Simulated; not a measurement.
Consider GdNi2B2C, space group I4/mmm.

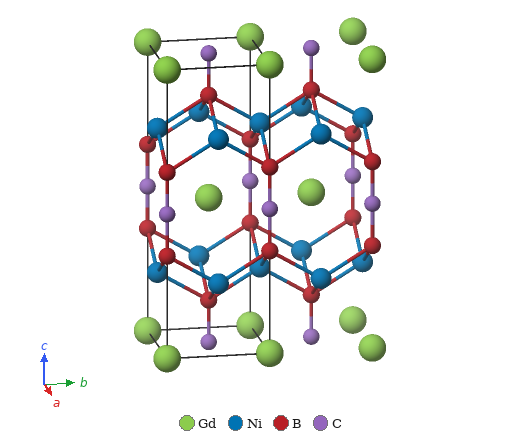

The structure (gadolinium green, nickel blue, boron red, carbon purple). 1×2×1 conventional cells are drawn. Some periodic images of atoms are drawn too.

It takes space group I4/mmm (No. 139, tetragonal). The conventional cell has a = 3.585 Å, b = 3.585 Å, c = 10.292 Å, α = 90.00°, β = 90.00°, γ = 90.00°. Gd has 4 C at 2.54 Å and 8 B at 2.94 Å nearest. Nearest to Ni lie 4 B at 2.09 Å. B has 1 C at 1.50 Å and 4 Ni at 2.09 Å and 4 Gd at 2.94 Å nearest. Nearest to C lie 2 B at 1.50 Å and 4 Gd at 2.54 Å. Farther neighbours are not listed.

```
Gd Ni B C
1.0
    -1.79266    1.79266    5.14623
     1.79266   -1.79266    5.14623
     1.79266    1.79266   -5.14623
Gd Ni B C
1 2 2 1
Direct
  0.00000 0.00000 0.00000
  0.75000 0.25000 0.50000
  0.25000 0.75000 0.50000
  0.35472 0.35472 0.00000
  0.64528 0.64528 0.00000
  0.50000 0.50000 0.00000
```

Level of theory: PBEsol with U = 6 eV on Gd f; plane-wave spin-polarised DFT, collinear, default PAW files, self-consistent single point. Settings: cutoff 420 eV, 14×14×14 k-mesh, Fermi-Dirac occupations, smearing width 0.1 eV, initial order ferro +++, supercell matrix ([1, 0, 0], [0, 1, 0], [0, 0, 1]), start orbitals atoms, PAW set soft 2, starting moments 7 1 1 0 0 0 μB. The run is spin-polarised. Functional: PBEsol with U = 6 eV on Gd f. The cell is a computed entry of a database, at its computed volume; whether it is the phase that this substance takes at low temperature was not checked, so the results belong to this structure alone. The 4f shell is half filled, so it carries no orbital moment to first order.

**Question.** What does the calculation give for the site moment?

By Hund's rule a half-filled 4f shell holds seven parallel spins, so Gd carries about 7 μB. The site moments add up to 6.96 μB, near the cell's 7.13 μB; the rest lies between the atoms. Symmetry leaves 4 kinds of site among the 6 atoms, and equivalent atoms carry values of equal size. Of the site moment by atom, the largest in size is 6.95 μB, on Gd1.

Site moment by atom:

```tsv
atom	site moment (μB)
Gd1	6.95
Ni2	0.02
Ni3	0.02
B4	0.00
B5	0.00
C6	-0.02
```

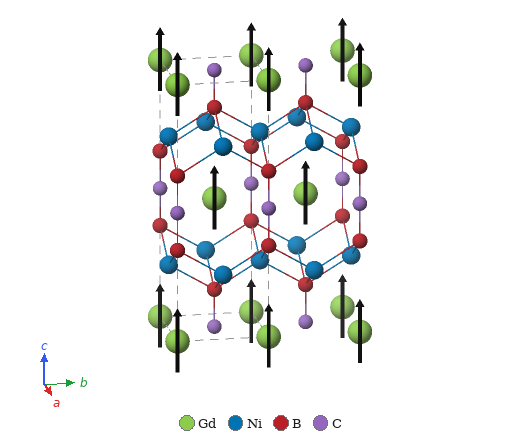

Site moment as arrows, the longest 6.95 μB. Up and down stand for the sign. Arrows give size and sign along the axis of quantisation, drawn up and down the page. 1×2×1 conventional cells are drawn.

Measured cost: 62 s on 4 threads of Arm Neoverse V2, shared host (SCF, PBEsol+U, spin-polarised, GdNi2B2C, 6 atoms, k-mesh 14×14×14, cutoff 420 eV).

[Logs and program files are shortened in this print: banners, set-up blocks, solver, clock and traceback lines can be left out without a mark of their own.]

[Logs are printed without paths, hosts, clocks, repeated set-up lines and the standing remarks that a program may print on its own settings, such as how far it seeks lower states.]

[Hosts, paths, dates, database ids (printed as entryN), source tags and the programs' standing remarks are cut or masked in the printed files.]

[Where a cell is said to come from a database of computed structures, the database is the Materials Project.]
